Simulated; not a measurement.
# Nudged elastic band, with input and output: SiH₅Br

SiH₅Br, computed with RKS PBE0-D4/def2-SVP.

Figures and captions count atoms from 1; the log counts them from 0 in places.

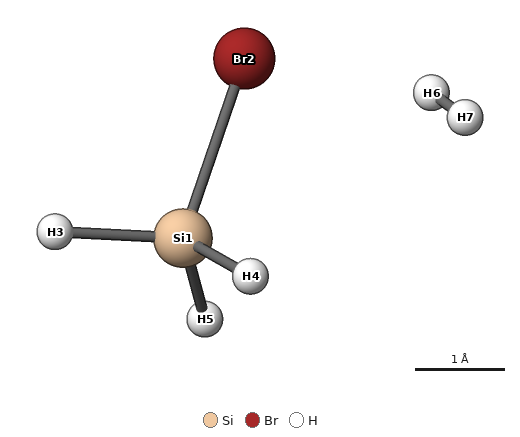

*The starting structure (ball-and-stick view, seen at a tilt; atoms are numbered from 1 in the order of the input).*

Bond lengths as drawn: Br–Si 2.22 Å, H–H 0.75 Å and H–Si 1.48 Å.

## Input
```yaml
crystal:
  periodic: [false, false, false]
  atoms:
    - {symbol: Si, position_ang: [-0.824921, -0.750937, -0.440295]}
    - {symbol: Br, position_ang: [0.896836, -0.092181, -1.678235]}
    - {symbol: H, position_ang: [-2.072900, -0.392785, -1.151601]}
    - {symbol: H, position_ang: [-0.751375, -0.057417, 0.865401]}
    - {symbol: H, position_ang: [-0.732587, -2.217191, -0.257935]}
    - {symbol: H, position_ang: [1.737360, 1.607901, 0.988280]}
    - {symbol: H, position_ang: [1.747586, 1.902609, 1.674384]}
basis:
  gaussian: {orbitals: def2-SVP}
hamiltonian: {xc: pbe0, dispersion: d4}
neb:
  images: 5
  climbing: true
  max_iterations: 40
  initial_path: idpp
  final_atoms:
    - {symbol: Si, position_ang: [-0.779058, -0.251176, 0.633670]}
    - {symbol: Br, position_ang: [2.172142, 0.484745, -2.244551]}
    - {symbol: H, position_ang: [-1.608292, 0.240753, -0.493290]}
    - {symbol: H, position_ang: [-1.559398, -0.216114, 1.895177]}
    - {symbol: H, position_ang: [-0.315425, -1.632890, 0.358837]}
    - {symbol: H, position_ang: [1.681312, 0.738683, -0.932682]}
    - {symbol: H, position_ang: [0.408719, 0.636000, 0.782837]}
```

Run on 2 CPU threads, shared host.

Command:
```bash
dft run in.yaml --threads 2 --pin off --events-out ev --progress --plain --max-ram 4352MiB
```

## Log
```
Functional definition: PBE0
  name "PBE0"
  cite "Adamo & Barone, J. Chem. Phys. 110, 6158 (1999) doi:10.1063/1.478522"
  cite "Perdew, Burke & Ernzerhof, Phys. Rev. Lett. 77, 3865 (1996) doi:10.1103/PhysRevLett.77.3865"
  parent pbe
  parameter a = 0.25
  parameter kappa = 0.804
  parameter beta = 0.06672455060314922
  exchange = (1 - a)*pbe_x(kappa = kappa, mu = beta*pi^2/3) + a*exact_x
  correlation = pbe_c(beta = beta)
775 factors; integrals over basis functions are off by at most 2.6e-4 eV
mean field evaluation 1: about -77982.7030 eV, gradient 8.0e0 eV
mean field evaluation 2: about -77982.8964 eV, gradient 1.7e0 eV
mean field evaluation 4: about -77982.9056 eV, gradient 1.3e-1 eV
mean field evaluation 8: about -77982.9057 eV, gradient 1.1e-3 eV
mean field -77982.90567634 eV, -2865.8189248935 hartree, gradient 1.5e-5 eV, S^2 0.000000; 0 other end points of the search recorded, 0 dependent functions left out
the calculation of the forces begins
reference -77982.90570086 eV, -2865.8189257947 hartree; 27, 27 occupied and 48, 48 virtual orbitals, 775 factors
779 factors; integrals over basis functions are off by at most 8.4e-4 eV
mean field evaluation 16: about -77982.3417 eV, gradient 1.8e-1 eV
mean field -77982.34456537 eV, -2865.7983044456 hartree, gradient 1.1e-5 eV, S^2 0.000000; 0 other end points of the search recorded, 0 dependent functions left out
[... from here on the field's lines of each further geometry are left out, up to the last ...]
WARN: NEB end point (image 0): max|allowed force component| = 5.079e-1 eV/Å (the criterion of neb.relax_end_points is 1.000e-2). That is over neb.f_tol: it is no minimum, so the barrier can be far off. Relax it first
WARN: NEB end point (image 6): max|allowed force component| = 1.508e-1 eV/Å (the criterion of neb.relax_end_points is 1.000e-2). That is over neb.f_tol: it is no minimum, so the barrier can be far off. Relax it first
NEB iter   1: max|band force component| = 4.580e0 eV/Å  barrier→ = 5.3583 eV  barrier← = 4.7831 eV  Δτ_max = 0.2000 Å  (160 SCF iters)
NEB iter   2: max|band force component| = 3.514e0 eV/Å  barrier→ = 3.7216 eV  barrier← = 3.1464 eV  Δτ_max = 0.2000 Å  (133 SCF iters)
NEB iter   3: max|band force component| = 6.162e0 eV/Å  barrier→ = 2.4727 eV  barrier← = 1.8975 eV  Δτ_max = 0.1007 Å  (128 SCF iters)
NEB iter   4: max|band force component| = 1.289e0 eV/Å  barrier→ = 2.2296 eV  barrier← = 1.6544 eV  Δτ_max = 0.2000 Å  (119 SCF iters)
NEB iter   5: max|band force component| = 1.011e0 eV/Å  barrier→ = 1.8951 eV  barrier← = 1.3199 eV  Δτ_max = 0.2000 Å  (118 SCF iters)
NEB iter   6: max|band force component| = 1.432e0 eV/Å  barrier→ = 1.7039 eV  barrier← = 1.1287 eV  CI = image 4  Δτ_max = 0.2000 Å  (116 SCF iters)
NEB iter   7: max|band force component| = 2.592e0 eV/Å  barrier→ = 2.0709 eV  barrier← = 1.4957 eV  CI = image 4  Δτ_max = 0.0981 Å  (113 SCF iters)
NEB iter   8: max|band force component| = 1.900e0 eV/Å  barrier→ = 2.2538 eV  barrier← = 1.6786 eV  CI = image 4  Δτ_max = 0.1980 Å  (115 SCF iters)
NEB iter   9: max|band force component| = 4.950e-1 eV/Å  barrier→ = 2.1844 eV  barrier← = 1.6092 eV  CI = image 4  Δτ_max = 0.0588 Å  (113 SCF iters)
NEB iter  10: max|band force component| = 3.119e-1 eV/Å  barrier→ = 2.1584 eV  barrier← = 1.5832 eV  CI = image 4  Δτ_max = 0.0310 Å  (112 SCF iters)
NEB iter  11: max|band force component| = 2.366e-1 eV/Å  barrier→ = 2.1523 eV  barrier← = 1.5771 eV  CI = image 4  Δτ_max = 0.0273 Å  (97 SCF iters)
NEB iter  12: max|band force component| = 7.380e-2 eV/Å  barrier→ = 2.1494 eV  barrier← = 1.5743 eV  CI = image 4  Δτ_max = 0.0142 Å  (105 SCF iters)
the calculation of the forces begins
reference -77982.26431863 eV, -2865.7953554324 hartree; 27, 27 occupied and 48, 48 virtual orbitals, 777 factors
these checks for a lower state are left out or cut short: stability, starts, cluster_reference, orbital_swaps, neighbouring_geometries, increment
779 factors; integrals over basis functions are off by at most 8.4e-4 eV
mean field evaluation 768: about -77982.3388 eV, gradient 1.2e-6 eV
mean field -77982.33881965 eV, -2865.7980932943 hartree, gradient 1.3e-6 eV, S^2 0.000000; 0 other end points of the search recorded, 0 dependent functions left out
the calculation of the forces begins
reference -77982.33884446 eV, -2865.7980942062 hartree; 27, 27 occupied and 48, 48 virtual orbitals, 779 factors
NEB iter  13: max|band force component| = 3.467e-2 eV/Å  barrier→ = 2.1487 eV  barrier← = 1.5735 eV  CI = image 4  CI's point: of a kind that is not told: the force calls were inconclusive, a negative curvature could not be distinguished from the path's own, the only one lies far off the path, or fixed occupations may fill a level only in part  Δτ_max = 0.0000 Å  (867 SCF iters)
```

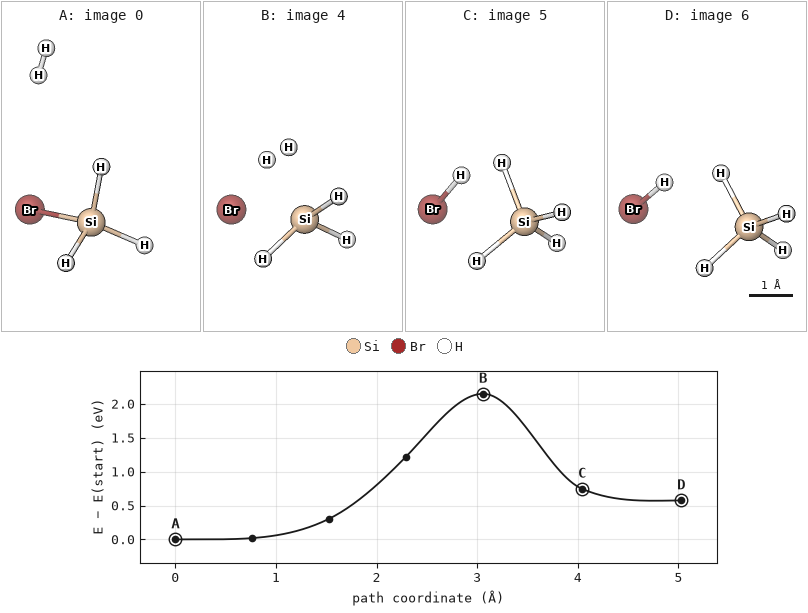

*Images of the last band (counted from 0; ball-and-stick, seen at a tilt) above the energy along the path; the line is a cubic interpolation that uses the forces.*

The highest image is number 4, 2.149 eV above the start and 1.574 eV above the end (the climbing image); the end lies 0.575 eV above the start. The path is 5.03 Å long. The band converged in 13 iterations. The end points carry forces over 0.1 eV/Å, so they aren't fully relaxed minima and the barriers are approximate.

```
WARN: NEB: the barrier is in doubt: the climbing image shows signs of a second negative curvature. Check it with more images (neb.images), a lower neb.f_tol or relaxed end points
Total energy: -77980.84143292 eV, -2865.7430653471 hartree
Atom 0 at    -0.447471    -0.178284     0.276963 Å, force    -0.031847    -0.019559     0.002852 eV/Å
Atom 1 at     0.882247    -0.289945    -2.021062 Å, force    -0.001961    -0.010743    -0.024321 eV/Å
Atom 2 at    -1.603191     0.313242    -0.510142 Å, force     0.004462     0.012396    -0.003932 eV/Å
Atom 3 at    -0.683949     0.339553     1.671450 Å, force    -0.002267     0.007465     0.014861 eV/Å
Atom 4 at    -0.175924    -1.625748     0.437399 Å, force     0.017327     0.002889     0.002519 eV/Å
Atom 5 at     1.093005     0.586362    -0.349772 Å, force     0.021361     0.027469     0.033066 eV/Å
Atom 6 at     0.935282     0.854819     0.495164 Å, force    -0.007075    -0.019918    -0.025045 eV/Å
Dipole moment:    -0.195271     0.134686     0.606981 e Å
```

## The last band as extended XYZ (Å, eV, eV/Å)
```
7
Properties=species:S:1:pos:R:3:forces:R:3 image=0 energy=-77982.99011
Si   -0.8249   -0.7509   -0.4403    0.0530   0.0225  -0.0336
Br    0.8968   -0.0922   -1.6782    0.1121   0.0470  -0.0714
H    -2.0729   -0.3928   -1.1516   -0.1443   0.0276  -0.0609
H    -0.7514   -0.0574    0.8654   -0.0063   0.0657   0.1441
H    -0.7326   -2.2172   -0.2579   -0.0094  -0.1561   0.0293
H     1.7374    1.6079    0.9883   -0.0135  -0.2223  -0.5079
H     1.7476    1.9026    1.6744    0.0084   0.2157   0.5004
7
Properties=species:S:1:pos:R:3:forces:R:3 image=1 energy=-77982.97058
Si   -0.7702   -0.6197   -0.2475   -0.0163  -0.0264  -0.0379
Br    0.8125   -0.1523   -1.7487   -0.0274  -0.0109   0.0096
H    -2.0886   -0.2845   -0.8507   -0.0186  -0.0267  -0.0017
H    -0.5443    0.1924    0.9783    0.0026  -0.0032  -0.0222
H    -0.6858   -2.0704    0.0741   -0.0266  -0.0111  -0.0067
H     1.7194    1.3666    0.5392    0.0322   0.0327   0.0272
H     1.5569    1.5679    1.2554    0.0540   0.0455   0.0318
7
Properties=species:S:1:pos:R:3:forces:R:3 image=2 energy=-77982.68503
Si   -0.6760   -0.4843   -0.0819   -0.1360  -0.1352  -0.1102
Br    0.7628   -0.2131   -1.7822   -0.0914   0.0022   0.0751
H    -1.9797   -0.0704   -0.6510   -0.2182  -0.2074  -0.0051
H    -0.4741    0.3086    1.1669    0.1611   0.0387  -0.2320
H    -0.5389   -1.9143    0.2868   -0.2298  -0.1372  -0.0277
H     1.5782    1.1142    0.1799    0.2793   0.2214   0.1209
H     1.3278    1.2593    0.8815    0.2350   0.2174   0.1791
7
Properties=species:S:1:pos:R:3:forces:R:3 image=3 energy=-77981.76875
Si   -0.5430   -0.3351    0.0581   -0.1894  -0.2970  -0.4197
Br    0.7527   -0.2931   -1.8891   -0.3970  -0.1155   0.2198
H    -1.7886    0.1598   -0.5627   -0.4035  -0.2932  -0.0208
H    -0.5632    0.3307    1.4193    0.3557   0.0785  -0.4766
H    -0.3275   -1.7597    0.3931   -0.3352  -0.2530  -0.0114
H     1.3359    0.8564   -0.0674    0.5118   0.5063   0.4709
H     1.1338    1.0410    0.6487    0.4578   0.3738   0.2378
7
Properties=species:S:1:pos:R:3:forces:R:3 image=4 energy=-77980.84141
Si   -0.4475   -0.1783    0.2770   -0.0318  -0.0196   0.0029
Br    0.8822   -0.2899   -2.0211   -0.0020  -0.0107  -0.0243
H    -1.6032    0.3132   -0.5101    0.0045   0.0124  -0.0039
H    -0.6839    0.3396    1.6715   -0.0023   0.0075   0.0149
H    -0.1759   -1.6257    0.4374    0.0173   0.0029   0.0025
H     1.0930    0.5864   -0.3498    0.0214   0.0275   0.0331
H     0.9353    0.8548    0.4952   -0.0071  -0.0199  -0.0250
7
Properties=species:S:1:pos:R:3:forces:R:3 image=5 energy=-77982.24346
Si   -0.4806   -0.0399    0.6416   -0.0061   0.1051   0.2481
Br    1.0826   -0.2877   -2.2882    0.2074   0.0465  -0.1924
H    -1.4993    0.3679   -0.3689    0.0830   0.0258   0.0614
H    -0.9198    0.3159    2.0098   -0.2299  -0.0617   0.2379
H    -0.1683   -1.4942    0.5335    0.0114   0.0806   0.0317
H     1.1996    0.3692   -1.0042    0.0844  -0.1279  -0.4201
H     0.7858    0.7688    0.4764   -0.1502  -0.0684   0.0334
7
Properties=species:S:1:pos:R:3:forces:R:3 image=6 energy=-77982.41494
Si   -0.5542    0.0167    0.8741    0.0076   0.0018  -0.0063
Br    1.3719   -0.3530   -2.8257   -0.0129  -0.0164  -0.0151
H    -1.6520    0.3957   -0.0483   -0.1122   0.0386  -0.0951
H    -0.8817    0.4391    2.2583   -0.0347   0.0414   0.1388
H    -0.3333   -1.4491    0.8269    0.0226  -0.1508  -0.0058
H     1.3538    0.2431   -1.5331    0.0122   0.0191   0.0220
H     0.6953    0.7074    0.4478    0.1174   0.0662  -0.0384
```

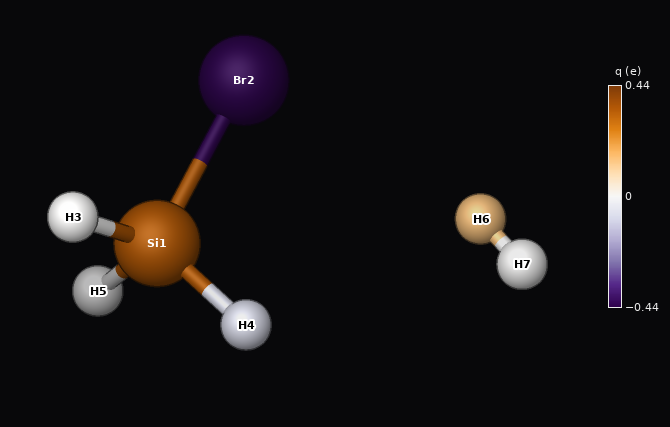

*Mulliken charges, as the colour of each atom (ball-and-stick view, seen at a tilt; atoms are numbered from 1 in the order of the input).*

By element: Si +0.34, Br −0.42 and H −0.07 to +0.14 e.

## Summary

```tsv
quantity	value
outcome	converged
highest image above the start	2.149 eV
highest image above the end	1.573 eV
dipole moment (one image of the band)	3.13 D
wall time	55 s (CPU time 1.7 min)
peak memory	0.34 GiB
```
